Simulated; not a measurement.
# YMgNi4: magnetic states

The task, for YMgNi4: make a base run at the listed cell, then find which magnetic order is lowest.

Computed with an electronic-structure code (DFT PBE, scalar-relativistic, plane waves, PAW for the base; runs at other levels say so in their headings and inputs, unless a step's input says otherwise).

**1. The structure to begin with**

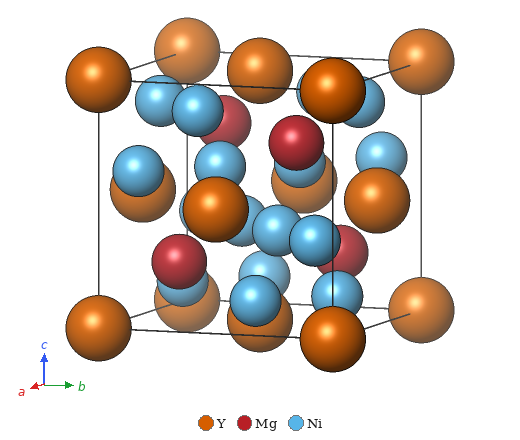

Start, viewed slightly off an axis; yttrium orange, magnesium red, nickel blue. Atoms on the faces are drawn again on the opposite ones. The cell drawn here is the conventional one.

Structure file:

```cif
data_structure
_symmetry_space_group_name_H-M 'P 1'
_symmetry_Int_Tables_number 1
_cell_length_a 4.9091
_cell_length_b 4.9091
_cell_length_c 4.9091
_cell_angle_alpha 60.000
_cell_angle_beta 60.000
_cell_angle_gamma 60.000
_cell_volume 83.65
loop_
_atom_site_label
_atom_site_type_symbol
_atom_site_fract_x
_atom_site_fract_y
_atom_site_fract_z
_atom_site_occupancy
Y1 Y 0.00000 0.00000 0.00000 1
Mg1 Mg 0.25000 0.25000 0.25000 1
Ni1 Ni 0.62345 0.62345 0.62345 1
Ni2 Ni 0.62345 0.62345 0.12965 1
Ni3 Ni 0.12965 0.62345 0.62345 1
Ni4 Ni 0.62345 0.12965 0.62345 1
```

The structure comes from the Materials Project (structure only); it is used as listed.

**2. Quick check of gap, pressure and forces**

input.yaml

```yaml
crystal:
  lattice:
    - [0.0, 3.4712388964, 3.4712388964]
    - [3.4712388964, 0.0, 3.4712388964]
    - [3.4712388964, 3.4712388964, 0.0]
  atoms:
    - { symbol: "Y", position: [0.0, 0.0, 0.0] }
    - { symbol: Mg, position: [0.25, 0.25, 0.25] }
    - { symbol: Ni, position: [0.62345043, 0.62345043, 0.62345043], spin: 2.0 }
    - { symbol: Ni, position: [0.62345043, 0.62345043, 0.1296487], spin: 2.0 }
    - { symbol: Ni, position: [0.1296487, 0.62345043, 0.62345043], spin: 2.0 }
    - { symbol: Ni, position: [0.62345043, 0.1296487, 0.62345043], spin: 2.0 }
basis:
  ecutwfc: 420
kpoints:
  mp_grid: { grid: [4, 4, 4] }
hamiltonian:
  xc: pbe
scf:
  occupations: { method: gaussian, width: 0.1 }
output:
  forces: true
  stress: true
  eigenvalues: true
  populations: true
magnetization:
  spin_polarized: true
```

Command:

```
$ dft run input.yaml --threads 1 --pin off --max-ram 2560MiB --backend cpu --events-out ev --progress --plain --runs-dir out
```

The program printed, shortened:

```text
Warning: RAYON_NUM_THREADS=1 ignored (pool sized by the plan → 1); use --threads N
[...]
Pseudopotentials: kind: paw
Pseudopotential: Y, paw, valence charge 11, recommended cutoff 420 eV (normal), Y.paw
Pseudopotential: Mg, paw, valence charge 10, recommended cutoff 420 eV (normal), Mg.paw
Pseudopotential: Ni, paw, valence charge 18, recommended cutoff 420 eV (normal), Ni.paw
Functional definition: PBE
[...]
Crystal: 6 atoms, lattice volume = 83.653 Å³
Basis set: ecut = 420 eV, 1639 PW (Γ), exchange–correlation on 72×72×72 points (8 copies of the dense FFT grid, shifted against one another)
Bands: 61, of which v1, the nominal top of the filled ones, is band 47 counted from 1 (46 counted from 0)
Symmetry: 24 space group operations
Space group: F-43m (ITA 216), of the structure as read, at distance tolerance 4.4e-5 Å
Magnetic group: BNS 216.74 (UNI 1576), of the structure as read, at distance tolerance 4.4e-5 Å
k-points: 8 of 64 (time reversal used)
[...]
Starting moments: Σ|m| = 8 μB on 4 of 6 sites
[...]
SCF iter   1: F=—  HF=-29135.197985 eV  |F-HF|=—  |Δ(HF+E_count)|=         —  Δρ=2.04e-1 (↑2.04e-1 ↓6.01e-2)  dr2=1.48e1  dr2_m=1.24e1  M=2.496 μB ∫|m|=2.966 μB  β_m=0.30  ethr=3.10e-3  ⟨swp⟩=5.3  Hψ=3191  notcnv=0  defer=7
[...]
spin=Collinear: Kerker preconditioning applied to the charge; magnetization (m = ρ↑ − ρ↓) channel mixes plain (no charge-response kernel on spin).
[...]
WARN: the starting moments were not kept: the SCF closed with an absolute magnetisation of 2.1e-5 μB, where they sum to 8 μB in size (4 sites). That is at most 0.1 of that sum. Measured as dr2_m measures the in/out step, that magnetisation stands 2.5e-10 eV from none, at or under the [...]
SCF converged after 13 iterations
Magnetization: 0.0000 μB (46.5000 up, 46.5000 down)
Absolute magnetization: 0.0000 μB (∫|ρ↑−ρ↓|, with the PAW one-centre terms)
Spin contamination: 0.0000 ħ² per cell (⟨S²⟩ above its minimum at these occupations)
Per-site moments (μB) at R_I (Å): [(-3.3227628667805526e-7, 1.1886192757838023), (6.260884978162396e-7, 1.1859433517551234), (4.31581971558401e-6, 0.9999448808584925), (4.315819715191373e-6, 0.9999448808584925), (4.315819714906847e-6, 0.9999448808584925), (4.31581971561831e-6, 0.9999448808584925)]
Free energy (F): -29133.796427 eV
[...]
E sigma→0 (E₀):  -29133.787036 eV
Entropy (-TS):   -0.018783 eV (-3.130 meV/atom)
Fermi energy:    14.688299 eV
[...]
--- Forces (eV/Å), atoms counted from 1 ---
  atom   1  Y     -0.00000000     0.00000000    -0.00000000
  atom   2  Mg     0.00000000    -0.00000000     0.00000000
  atom   3  Ni     0.05883145     0.05883145     0.05883145
  atom   4  Ni    -0.05883145    -0.05883145     0.05883145
  atom   5  Ni     0.05883145    -0.05883145    -0.05883145
  atom   6  Ni    -0.05883145     0.05883145    -0.05883145
[...]
--- Stress (GPa, compression-positive) ---
        3.786451       0.000000       0.000000
        0.000000       3.786451      -0.000000
        0.000000      -0.000000       3.786451
  P = ⅓ Tr σ = 3.7865 GPa (37.865 kbar)
--- Band table (eV; the first three rows and the last of 16) ---
[...]
--- Löwdin populations: 6 sites ---
  site symbol       q [e]    m [muB]
     0      Y     11.4672    -0.0000
     1     Mg      8.9079     0.0000
     2     Ni     17.8830     0.0000
     3     Ni     17.8830     0.0000
     4     Ni     17.8830     0.0000
     5     Ni     17.8830     0.0000
  spilling = 0.011750 (of n_electrons = 93.000000)
```

Wall time 20 s (1 thread of Arm Neoverse V1, shared host); peak memory 0.39 GiB.

Per atom:

| atom | Löwdin electrons |
| --- | --- |
| Y1 | 11.47 |
| Mg2 | 8.91 |
| Ni3 | 17.88 |
| Ni4 | 17.88 |
| Ni5 | 17.88 |
| Ni6 | 17.88 |

The Löwdin counts miss 1.09 of the 93 electrons, which the atomic orbitals do not span, so they are no charges.

From the probe: pressure 3.8 GPa, largest force 0.10 eV/Å, gap on this mesh none (metal). By this gap the next run takes a mesh of 10×10×10.

**3. The base run, for reference**

input.yaml

```yaml
crystal:
  lattice:
    - [0.0, 3.4712388964, 3.4712388964]
    - [3.4712388964, 0.0, 3.4712388964]
    - [3.4712388964, 3.4712388964, 0.0]
  atoms:
    - { symbol: "Y", position: [0.0, 0.0, 0.0] }
    - { symbol: Mg, position: [0.25, 0.25, 0.25] }
    - { symbol: Ni, position: [0.62345043, 0.62345043, 0.62345043] }
    - { symbol: Ni, position: [0.62345043, 0.62345043, 0.1296487] }
    - { symbol: Ni, position: [0.1296487, 0.62345043, 0.62345043] }
    - { symbol: Ni, position: [0.62345043, 0.1296487, 0.62345043] }
basis:
  ecutwfc: 420
kpoints:
  mp_grid: { grid: [10, 10, 10] }
hamiltonian:
  xc: pbe
scf:
  occupations: { method: gaussian, width: 0.1 }
output:
  forces: true
  stress: true
  eigenvalues: true
  populations: true
  write_density: true
  write_potential: true
  elf: true
  volumetric_format: npy
```

Command:

```
$ dft run input.yaml --threads 1 --pin off --max-ram 2560MiB --backend cpu --events-out ev --progress --plain --runs-dir out
```

The program printed, shortened:

```text
Warning: RAYON_NUM_THREADS=1 ignored (pool sized by the plan → 1); use --threads N
[...]
Pseudopotentials: kind: paw
Pseudopotential: Y, paw, valence charge 11, recommended cutoff 420 eV (normal), Y.paw
Pseudopotential: Mg, paw, valence charge 10, recommended cutoff 420 eV (normal), Mg.paw
Pseudopotential: Ni, paw, valence charge 18, recommended cutoff 420 eV (normal), Ni.paw
Functional definition: PBE
[...]
Crystal: 6 atoms, lattice volume = 83.653 Å³
Basis set: ecut = 420 eV, 1639 PW (Γ), exchange–correlation on 72×72×72 points (8 copies of the dense FFT grid, shifted against one another)
Bands: 56, of which v1, the nominal top of the filled ones, is band 47 counted from 1 (46 counted from 0)
Symmetry: 24 space group operations
Space group: F-43m (ITA 216), of the structure as read, at distance tolerance 4.4e-5 Å
k-points: 47 of 1000 (time reversal used)
[...]
Free energy (F): -29133.710711 eV
[...]
E sigma→0 (E₀):  -29133.700541 eV
Entropy (-TS):   -0.020340 eV (-3.390 meV/atom)
Fermi energy:    14.746525 eV
[...]
--- Forces (eV/Å), atoms counted from 1 ---
  atom   1  Y     -0.00000000    -0.00000000    -0.00000000
  atom   2  Mg     0.00000000    -0.00000000    -0.00000000
  atom   3  Ni     0.05949199     0.05949199     0.05949199
  atom   4  Ni    -0.05949199    -0.05949199     0.05949199
  atom   5  Ni     0.05949199    -0.05949199    -0.05949199
  atom   6  Ni    -0.05949199     0.05949199    -0.05949199
[...]
--- Stress (GPa, compression-positive) ---
        3.844093       0.000000       0.000000
        0.000000       3.844093      -0.000000
        0.000000      -0.000000       3.844093
  P = ⅓ Tr σ = 3.8441 GPa (38.441 kbar)
--- Band table (eV; the first three rows and the last of 47) ---
[...]
--- Löwdin populations: 6 sites ---
  site symbol       q [e]
     0      Y     11.4903
     1     Mg      8.9067
     2     Ni     17.8764
     3     Ni     17.8764
     4     Ni     17.8764
     5     Ni     17.8764
  spilling = 0.011801 (of n_electrons = 93.000000)
```

Wall time 34 s (1 thread of Arm Neoverse V1, shared host); peak memory 0.43 GiB.

Site by site:

| atom | Löwdin electrons |
| --- | --- |
| Y1 | 11.49 |
| Mg2 | 8.91 |
| Ni3 | 17.88 |
| Ni4 | 17.88 |
| Ni5 | 17.88 |
| Ni6 | 17.88 |

The Löwdin counts miss 1.10 of the 93 electrons, which the atomic orbitals do not span, so they are no charges.

Axes a, b and c in the maps are those of this run's conventional cell (a, b, c = 6.942, 6.942, 6.942 Å).

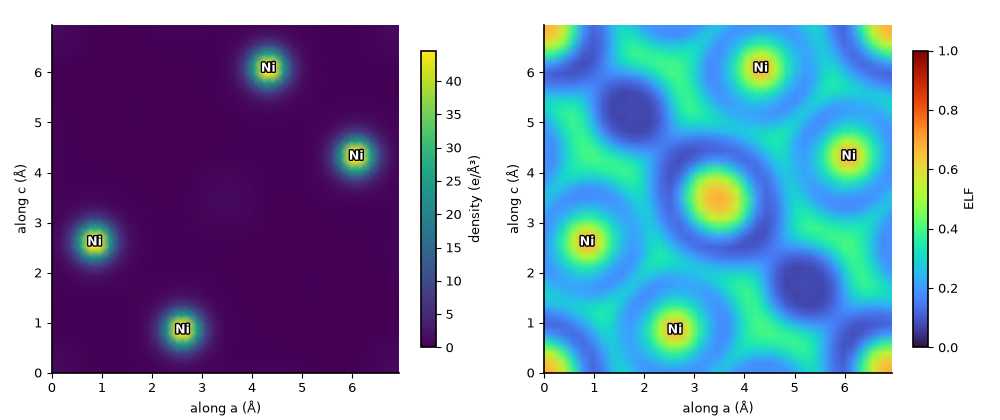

Density (left) and ELF (right) in a lattice plane of the grid's cell (edges 6.94 and 6.94 Å, at 0.123 of the third edge), which holds Ni. Only atoms in the plane are labelled. Both are smooth fields of the valence electrons: close to the nuclei they are not physical.

Result: -4855.6168 eV/atom at zero smearing, pressure 3.84 GPa, largest force 0.103 eV/Å and no gap on the mesh.

**4. Start: large parallel starting moments**

input.yaml

```yaml
crystal:
  lattice:
    - [0.0, 3.4712388964, 3.4712388964]
    - [3.4712388964, 0.0, 3.4712388964]
    - [3.4712388964, 3.4712388964, 0.0]
  atoms:
    - { symbol: "Y", position: [0.0, 0.0, 0.0] }
    - { symbol: Mg, position: [0.25, 0.25, 0.25] }
    - { symbol: Ni, position: [0.6234504325, 0.6234504325, 0.6234504325], spin: 3.5 }
    - { symbol: Ni, position: [0.6234504325, 0.6234504325, 0.1296487025], spin: 3.5 }
    - { symbol: Ni, position: [0.1296487025, 0.6234504325, 0.6234504325], spin: 3.5 }
    - { symbol: Ni, position: [0.6234504325, 0.1296487025, 0.6234504325], spin: 3.5 }
basis:
  ecutwfc: 420
kpoints:
  mp_grid: { grid: [10, 10, 10] }
hamiltonian:
  xc: pbe
scf:
  occupations: { method: gaussian, width: 0.1 }
  lower_state_search: "off"
output:
  forces: true
  stress: true
  eigenvalues: true
  populations: true
magnetization:
  spin_polarized: true
```

Command:

```
$ dft run input.yaml --threads 1 --pin off --max-ram 2560MiB --backend cpu --events-out ev --progress --plain --runs-dir out
```

The program printed, shortened:

```text
Warning: RAYON_NUM_THREADS=1 ignored (pool sized by the plan → 1); use --threads N
[...]
Pseudopotentials: kind: paw
Pseudopotential: Y, paw, valence charge 11, recommended cutoff 420 eV (normal), Y.paw
Pseudopotential: Mg, paw, valence charge 10, recommended cutoff 420 eV (normal), Mg.paw
Pseudopotential: Ni, paw, valence charge 18, recommended cutoff 420 eV (normal), Ni.paw
Functional definition: PBE
[...]
Crystal: 6 atoms, lattice volume = 83.653 Å³
Basis set: ecut = 420 eV, 1639 PW (Γ), exchange–correlation on 72×72×72 points (8 copies of the dense FFT grid, shifted against one another)
Bands: 65, of which v1, the nominal top of the filled ones, is band 47 counted from 1 (46 counted from 0)
Symmetry: 24 space group operations
Space group: F-43m (ITA 216), of the structure as read, at distance tolerance 4.4e-5 Å
Magnetic group: BNS 216.74 (UNI 1576), of the structure as read, at distance tolerance 4.4e-5 Å
k-points: 47 of 1000 (time reversal used)
[...]
Starting moments: Σ|m| = 14 μB on 4 of 6 sites
[...]
WARN: the starting moments were not kept: the SCF closed with an absolute magnetisation of 1.0e-5 μB, where they sum to 14 μB in size (4 sites). That is at most 0.1 of that sum. Measured as dr2_m measures the in/out step, that magnetisation stands 5.5e-11 eV from none, at or under the [...]
Free energy (F): -29133.710711 eV
[...]
E sigma→0 (E₀):  -29133.700541 eV
Entropy (-TS):   -0.020340 eV (-3.390 meV/atom)
Fermi energy:    14.746499 eV
[...]
--- Forces (eV/Å), atoms counted from 1 ---
  atom   1  Y     -0.00000000    -0.00000000    -0.00000000
  atom   2  Mg     0.00000000    -0.00000000     0.00000000
  atom   3  Ni     0.05949552     0.05949552     0.05949552
  atom   4  Ni    -0.05949552    -0.05949552     0.05949552
  atom   5  Ni     0.05949552    -0.05949552    -0.05949552
  atom   6  Ni    -0.05949552     0.05949552    -0.05949552
[...]
--- Stress (GPa, compression-positive) ---
        3.844080      -0.000000       0.000000
        0.000000       3.844080      -0.000000
        0.000000      -0.000000       3.844080
  P = ⅓ Tr σ = 3.8441 GPa (38.441 kbar)
--- Band table (eV; the first three rows and the last of 94) ---
[...]
--- Löwdin populations: 6 sites ---
  site symbol       q [e]    m [muB]
     0      Y     11.4903    -0.0000
     1     Mg      8.9067     0.0000
     2     Ni     17.8764     0.0000
     3     Ni     17.8764     0.0000
     4     Ni     17.8764     0.0000
     5     Ni     17.8764     0.0000
  spilling = 0.011801 (of n_electrons = 93.000000)
```

Run time: 2.5 min. Hardware: 1 thread of Arm Neoverse V1, shared host; peak memory 0.59 GiB.

Result: -4855.6168 eV/atom at zero smearing, pressure 3.84 GPa, largest force 0.103 eV/Å and no gap on the mesh. The moments have vanished. The log warns that the starting moments were lost.

(Continued in part 2 of 2.)
